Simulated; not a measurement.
# Relaxation around Si on the Mg site in MgH₂

Si on the Mg site in MgH₂, a crystal with space group Pbcn: charge state +1, in a supercell of 96 atoms whose total spin moment was set to 1 μB. The atoms were relaxed with PBEsol.

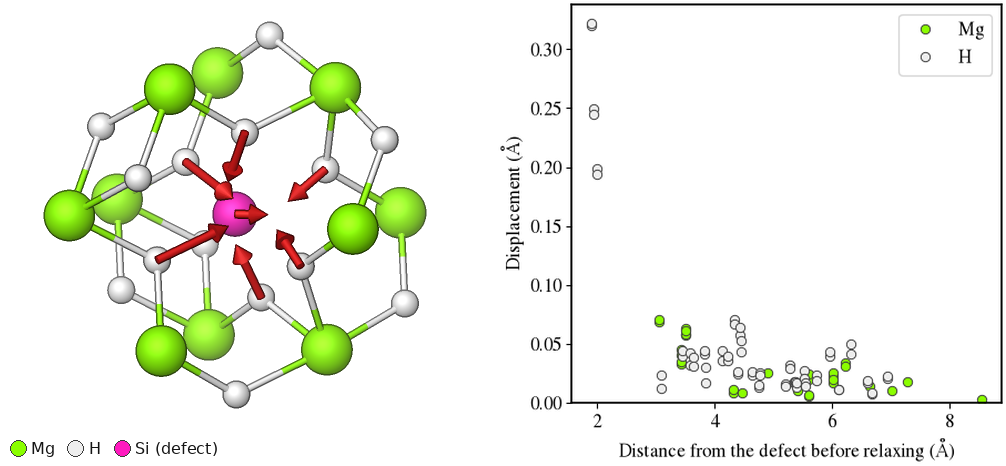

Left: the surroundings of the defect before relaxing, with arrows 5 times as long as the displacements. Right: how far each other atom moves.

The nearest neighbours of the Si atom are six H. Their distance from it shrinks from 1.95 to 1.69 Å on average. Si itself leaves the site's centre by 0.13 Å. The largest displacement of another atom is 0.32 Å; beyond 4.5 Å, half the shortest distance between a defect and its periodic image, no atom moves by more than 0.05 Å.

Measured cost: 1.7 min on 4 threads of Arm Neoverse V1, shared host (relaxation of atoms, PBEsol, spin-polarised, Mg31SiH64, 96 atoms, charge +1, k-mesh 1×1×1, cutoff 420 eV).
